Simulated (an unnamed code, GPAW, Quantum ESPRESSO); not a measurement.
# Bands by layer and vacuum level of monolayer VO2, part 3 of 7

How far below the vacuum do the levels of monolayer VO2 lie, and where along the normal do they sit?

unnamed code, Quantum ESPRESSO 7.5 and GPAW 26.7.0; DFT, PBEsol+U, plane-wave PAW, default files, scalar-relativistic (the session's first sound run).

So far, gap on the k-mesh (eV): step 3 (relaxation) 0.990.

### Step 4. Layer-resolved bands, DOS and potential (continued)

Peaks of A(k,E) at the labelled points: for each region the eleven nearest the zero at most, each over 6 % of that point's highest, and the highest may be left out; weight and spread sum the levels within three half widths or 0.3 eV, so near peaks share levels. Peaks of the spectral function, the first 40 of 127 rows:

| point | weight on | E (eV) | A (1/eV) | weight near the peak | rms spread of levels (eV) |
| --- | --- | --- | --- | --- | --- |
| S | total | -3.91 | 8.548 | 4 | 0.124 |
| S | total | -2.75 | 4.026 | 2 | 0.143 |
| S | total | -2.35 | 7.585 | 3 | 0.068 |
| S | total | -1.49 | 5.924 | 2 | 0.036 |
| S | total | -0.99 | 3.522 | 1 | 0 |
| S | total | 1.51 | 3.499 | 1 | 0 |
| S | total | 1.89 | 3.618 | 1 | 0 |
| S | total | 2.35 | 3.608 | 1 | 0 |
| S | total | 2.73 | 3.531 | 1 | 0 |
| S | total | 3.69 | 3.468 | 1 | 0 |
| S | total | 4.11 | 3.558 | 1 | 0 |
| S | top | -5.51 | 0.146 | 0.077 | 0.115 |
| S | top | -3.91 | 0.381 | 0.146 | 0.088 |
| S | top | -2.75 | 0.293 | 0.162 | 0.143 |
| S | top | -2.45 | 0.357 | 0.132 | 0.068 |
| S | top | -1.49 | 0.541 | 0.19 | 0.036 |
| S | top | 1.51 | 0.075 | 0.022 | 0 |
| S | top | 1.89 | 0.038 | 0.009 | 0 |
| S | top | 2.35 | 0.093 | 0.028 | 0 |
| S | top | 4.11 | 0.06 | 0.018 | 0 |
| S | top | 4.71 | 0.067 | 0.028 | 0.063 |
| S | top | 4.77 | 0.067 | 0.028 | 0.063 |
| S | middle | -3.89 | 2.348 | 1.206 | 0.135 |
| S | middle | -2.75 | 1.407 | 0.698 | 0.143 |
| S | middle | -2.43 | 1.708 | 0.726 | 0.071 |
| S | middle | -2.35 | 1.738 | 0.726 | 0.071 |
| S | middle | -1.49 | 1.497 | 0.477 | 0.036 |
| S | middle | -0.99 | 2.704 | 0.821 | 0 |
| S | middle | 1.51 | 2.502 | 0.711 | 0 |
| S | middle | 1.89 | 2.893 | 0.815 | 0 |
| S | middle | 2.35 | 2.394 | 0.642 | 0 |
| S | middle | 2.73 | 3.047 | 0.882 | 0 |
| S | middle | 3.69 | 2.904 | 0.847 | 0 |
| Γ | total | -4.89 | 8.263 | 4 | 0.091 |
| Γ | total | -4.77 | 7.852 | 4 | 0.091 |
| Γ | total | -4.35 | 3.857 | 1 | 0 |
| Γ | total | -1.51 | 6.596 | 2 | 0.036 |
| Γ | total | -1.13 | 11.29 | 5 | 0.129 |
| Γ | total | -0.85 | 4.796 | 4 | 0.123 |
| Γ | total | 0.99 | 3.32 | 1 | 0 |

The DOS has structure finer than the step of the table below, so its rows give means over 2 eV, whole bins alone (the curve runs from -20.4 to 8.64 eV). Peaks (eV: height): total -17.0: 5.49, -4.8: 3.85, -2.7: 4.11, 4.6: 4.36; O 2p -4.8: 2.63, -2.7: 3.26, -1.0: 2.54, 4.6: 1.30; V 3d 1.8: 2.38, 2.7: 3.21, 4.0: 2.32, 4.6: 2.78; V 4p* 7.4: 0.780, 7.9: 0.961; O 2s -17.0: 4.98.

* holds the states left over by the projection beside any projected weight of its own. DOS against E, zero at the valence-band maximum; means over each step; values in states/eV/cell:

```
E (eV)  total     O 2p    V 3d    V 4p*     O 2s     V 4s
   -18   1.31   0.0192  0.0848   0.0145     1.07    0.119
   -16  0.695  0.00323  0.0416  0.00854    0.637  0.00184
   -14      0        0       0        0        0        0
   -12      0        0       0        0        0        0
   -10      0        0       0        0        0        0
    -8      0        0       0        0        0        0
    -6  0.642    0.415   0.197  0.00649  0.00864   0.0157
    -4   2.67     1.93   0.623   0.0346   0.0437   0.0369
    -2   2.50     2.08   0.343   0.0352   0.0264   0.0138
     0  0.690    0.381   0.296  0.00678  0.00313  0.00314
     2   1.97    0.297    1.63   0.0226  0.00712   0.0106
     4   2.08    0.509    1.44   0.0438   0.0776  0.00996
     6  0.506    0.150   0.283   0.0358   0.0155   0.0216
```

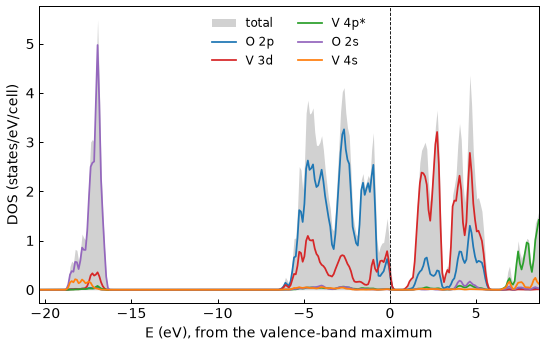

DOS against E.

Sums over each group's atoms; a table of it gives point samples, which can step over narrow peaks. DOS of the group against E, zero at the valence-band maximum; values in states/eV:

```csv
E (eV),layer 1: O 2p,layer 3: O 2p,layer 2: V 3d,layer 2: V 4s,layer 1: O 2s,layer 3: O 2s
-20.0,0,0,0,0,0,0
-17.5,0.0159,0.0159,0.136,0.154,0.807,0.807
-15.0,0,0,0,0,0,0
-12.5,0,0,0,0,0,0
-10.0,0,0,0,0,0,0
-7.5,0,0,0,0,0,0
-5.0,0.919,0.919,0.760,0.0439,0.0172,0.0172
-2.5,1.36,1.36,0.558,0.0222,0.0272,0.0272
0.0,0.158,0.158,0.384,0.00523,0.00196,0.00196
2.5,0.146,0.146,2.19,0.0140,0.00599,0.00599
5.0,0.329,0.329,1.36,0.00936,0.0345,0.0345
7.5,0.00898,0.00898,0.00703,0.146,0.0229,0.0229
```

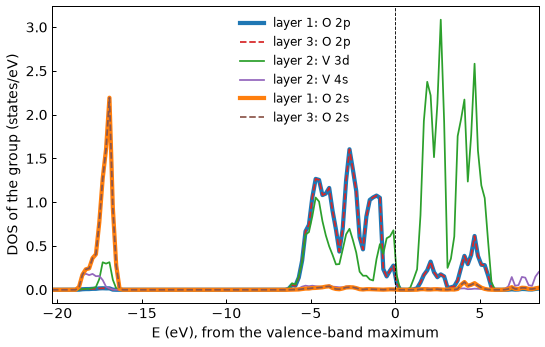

DOS of the group, plotted against E.

Simulated valence spectra by photon energy, shown to 13 eV, since a deeper line would dwarf them at some energies; the 100 % can be that line's tail at the edge; this run's widths, added to any smearing of the DOS itself: Gaussian 0.3 eV, Lorentzian 0.2 eV plus 0.03 an eV of depth. Intensity against binding energy, zero at the valence-band maximum; values in % of the maximum within 13 eV:

```
binding energy (eV)  21.2 eV  40.8 eV  60 eV  1486.7 eV  9251.7 eV
                  0     20.9     24.1   25.7       26.0       15.4
                  2     56.2     55.2   54.7       48.3       36.6
                  4     83.5     84.9   85.6       90.2       99.1
                  6     12.3     13.2   13.6       15.2       18.1
                  8     1.18     1.27   1.32       2.82       5.27
                 10    0.490    0.592  0.648       3.10       7.12
                 12        -    0.450  0.547       5.27       13.0
```

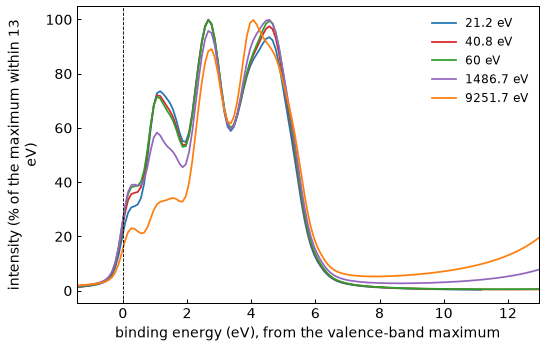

Intensity, plotted against binding energy.

Maxima picked by a test of local sharpness, so broad peaks and shoulders can be missing; peaks within 0.45 eV of a curve's cut are left out. Valence peaks, by row:

```
photon energy (eV)  binding energy (eV)  height (% of the maximum within 13 eV)  main shell  its share (%)
              21.2                4.539                                   93.53        O 2p          79.01
              21.2                2.689                                     100        O 2p          86.42
              21.2                1.139                                   73.72        O 2p          89.69
              40.8                17.09                                   22.24        O 2s          70.94
              40.8                4.589                                   97.51        O 2p          69.43
              40.8                2.689                                     100        O 2p          79.46
              40.8                1.089                                   72.34        O 2p          82.73
                60                17.09                                   34.42        O 2s          78.57
                60                4.589                                   99.52        O 2p          64.98
                60                2.689                                     100        O 2p          75.89
                60                1.089                                   71.73        O 2p          79.69
              1487                17.04                                   640.4        O 2s          98.02
              1487                4.539                                     100        O 2p          43.38
              1487                2.689                                    96.1        O 2p          52.78
              1487                1.089                                   58.32        O 2p          65.51
              1487               0.3394                                   39.25        V 3d          62.88
              9252                17.04                                    1612        O 2s          97.71
              9252                4.039                                     100        O 2s          49.77
              9252                2.739                                   89.39        O 2s          45.03
              9252                1.539                                   34.19        O 2p           44.3
              9252               0.2894                                   23.15        O 2s           33.5
```

From the valence-band maximum. Planar mean, electrostatic potential against z:

```csv
z (Å),"planar mean, electrostatic potential (eV)"
0,7.45
1,7.45
2,7.45
3,7.45
4,7.45
5,7.45
6,7.36
7,2.70
8,-11.6
9,-11.5
10,3.99
11,7.38
12,7.45
13,7.45
14,7.45
15,7.45
16,7.45
```

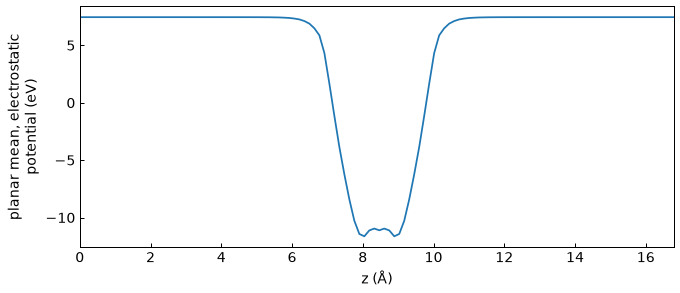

Planar mean, electrostatic potential against z.

The intensity has structure finer than the step of the table below, so its rows give means over 2 eV, whole bins alone (the curve runs from -20.4 to 1.44 eV). Peaks (eV: height): O K -4.5: 88.1, -2.7: 99.9, -1.3: 78.9; O K, E along x -4.6: 104, -2.6: 100; O K, E along y -4.6: 99.8, -2.7: 99.7; O K, E along z -4.2: 66.1, -2.7: 102, -1.2: 132; V L-alpha -17.2: 18.7, -4.7: 99.8, -2.8: 68.2, -0.4: 64.1.

Shapes are the site's partial DOS without matrix elements, which overweights lines from ligand s bands. The intensity by emission energy less the core level's binding energy, zero at the valence-band maximum; means over each step; values in % of the unpolarised maximum:

```csv
emission energy less the core level's binding energy (eV),O K,"O K, E along x","O K, E along y","O K, E along z",V L-alpha
-18,0.675,0.289,0.283,1.45,8.59
-16,0.315,0.188,0.184,0.573,6.08
-14,0.167,0.165,0.164,0.170,0.651
-12,0.239,0.253,0.251,0.212,0.467
-10,0.424,0.462,0.457,0.353,0.658
-8,1.08,1.23,1.19,0.834,1.64
-6,20.7,24.8,23.8,13.5,28.8
-4,77.5,85.5,89.2,57.8,74.8
-2,79.2,74.5,70.4,92.7,44.6
0,19.0,11.0,11.7,34.3,35.6
```

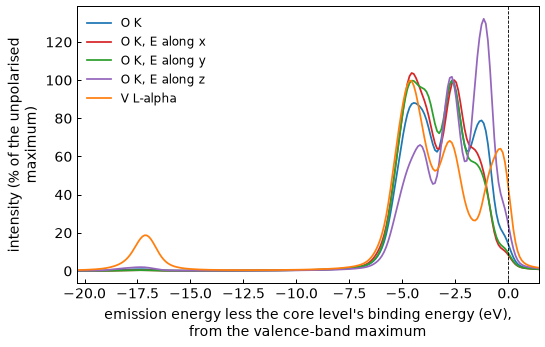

Intensity, plotted against emission energy less the core level's binding energy.

Window up to 8.6 eV. Shell moments, by row:

```
element  shell  occupied states an atom  centre of occupied part (eV)  rms width of occupied part (eV)  centre up to the window's top (eV)  rms width up to the window's top (eV)
      O     2s                    1.785                         -16.6                            2.909                              -15.17                                  6.089
      O     2p                    4.833                         -3.13                            1.744                               -1.96                                  3.107
      V     4s                   0.3797                        -12.79                            6.822                              -4.679                                  11.12
      V    4p*                   0.2122                         -6.15                            5.967                               5.597                                  5.414
      V     3d                    3.163                        -4.272                            4.154                              0.9049                                  4.374
```

The spectra weight each projected shell by its atomic cross section (Dirac–Hartree–Slater) and angular factor, for unpolarised light with the analyser at 60° from the beam. Broadening, on top of any smearing of the DOS itself: a Gaussian of 0.3 eV and a Lorentzian of 0.2 eV plus 0.03 times the binding energy (full widths), Fermi edge at 300 K. Each atom is damped by exp[−depth/(λ cos θ)], θ = 0° from the normal, λ from the universal curve. Curves are cut 10 eV under the photon energy, above any shell that the free atom's threshold puts out of reach, or at the lower edge of the window: 11.2 eV at 21.2 eV, 20.4 eV at 40.8 eV, 20.4 eV at 60 eV, 20.4 eV at 1486.7 eV and 20.4 eV at 9251.7 eV. A star in tables and legends marks shells that hold the states left over by the projection (0.6 % of the filled ones), a stand-in for orbitals that the files don't project on. Dipole terms alone, which is rough above 3 keV; no background, satellites or final-state effects.

Share of each shell in the spectrum's area (%), by photon energy:

```csv
shell,21.2 eV,40.8 eV,60 eV,1486.7 eV,9251.7 eV
O 2s,0.0,6.6,10.6,75.6,88.8
O 2p,82.6,68.2,61.6,12.7,2.4
V 4s,0.0,0.1,0.1,2.2,7.6
V 3d,17.4,25.1,27.6,9.3,1.0
```

Cross sections used, in Mb an electron:

```csv
shell,21.2 eV,40.8 eV,60 eV,1486.7 eV,9251.7 eV
O 2s,-,0.40,0.41,9.4e-4,4.8e-6
O 2p,2.7,1.6,0.89,6.3e-5,5.3e-8
V 4s,0.075,0.061,0.045,2.5e-4,3.8e-6
V 3d,2.0,1.9,1.3,1.4e-4,6.8e-8
```

Regions along c: top from 9.9 to 13.4 Å, middle from 7.9 to 9.1 Å.

States with weight above 0.08 nearest the zero at S of the zone, within the window kept, -6.3 to 5.1 eV (levels that the program groups as degenerate share a row):

| E (eV) | weight, total | weight, top | weight, middle | spin |
| --- | --- | --- | --- | --- |
| -2.47 | 1.00 | 0.09 | 0.33 | down |
| -2.35 | 1.00 | 0.02 | 0.20 | down |
| -2.31 | 1.00 | 0.02 | 0.20 | up |
| -1.53 | 1.00 | 0.09 | 0.24 | down |
| -1.46 | 1.00 | 0.10 | 0.24 | up |
| -0.99 | 1.00 | 0.01 | 0.82 | up |
| 1.51 | 1.00 | 0.02 | 0.71 | up |
| 1.89 | 1.00 | 0.01 | 0.81 | up |
| 2.34 | 1.00 | 0.03 | 0.64 | down |
| 2.73 | 1.00 | 0.00 | 0.88 | down |

States with weight above 0.08 nearest the zero at Γ of the zone, within the window kept, -6.3 to 5.1 eV (levels that the program groups as degenerate share a row):

```csv
E (eV),"weight, total","weight, top","weight, middle",spin
-1.55,1.00,0.12,0.31,down
-1.48,1.00,0.12,0.31,up
-1.21,1.00,0.03,0.13,down
-1.13,1.00,0.03,0.14,down
-1.13,1.00,0.03,0.13,up
-1.06,1.00,0.03,0.13,up
-0.83,1.00,0.01,0.77,up
0.98,1.00,0.00,0.81,up
1.80,1.00,0.00,0.81,down
2.21,1.00,0.03,0.59,up
```

States with weight above 0.08 nearest the zero at N of the zone, within the window kept, -6.3 to 5.1 eV (levels that the program groups as degenerate share a row):

```
E (eV)  weight, total  weight, top  weight, middle  spin
 -2.72           1.00         0.02            0.21  down
 -2.69           1.00         0.02            0.21    up
 -2.57           1.00         0.09            0.36  down
 -1.61           1.00         0.09            0.24  down
 -1.57           1.00         0.09            0.25    up
 -0.50           1.00         0.05            0.54    up
  1.70           1.00         0.00            0.94    up
  1.80           1.00         0.01            0.79    up
  2.58           1.00         0.00            0.94  down
  2.63           1.00         0.01            0.75  down
```

States with weight above 0.08 nearest the zero at P of the zone, within the window kept, -6.3 to 5.1 eV (levels that the program groups as degenerate share a row):

```csv
E (eV),"weight, total","weight, top","weight, middle",spin
-2.72,1.00,0.02,0.21,down
-2.69,1.00,0.02,0.21,up
-2.57,1.00,0.09,0.36,down
-1.61,1.00,0.09,0.24,down
-1.57,1.00,0.09,0.25,up
-0.50,1.00,0.05,0.54,up
1.70,1.00,0.00,0.94,up
1.80,1.00,0.01,0.79,up
2.58,1.00,0.00,0.94,down
2.63,1.00,0.01,0.75,down
```

The largest force component on a free atom is 0.005 eV/Å, so the atoms are at rest for these settings too.

Measured cost: 12 s on 4 threads of AMD EPYC 9R14 (Zen 4), shared host (unnamed code, SCF, states at listed k-points, fields at the nuclei and DOS, PBEsol+U, spin-polarised, VO2, 3 atoms, k-mesh 10×10×1, cutoff 420 eV).

[end of part 3 of 7]

[Logs are printed without paths, hosts, clocks, repeated set-up lines and the standing remarks that a program may print on its own settings, such as how far it seeks lower states.]

[Hosts, paths, dates, database ids (printed as entryN), source tags and the programs' standing remarks are cut or masked in the printed files.]

[Maps of the electrostatic potential energy from the unnamed code leave out the sawtooth potential of an applied field or a dipole correction, so their vacuum need not be flat; work functions include it.]
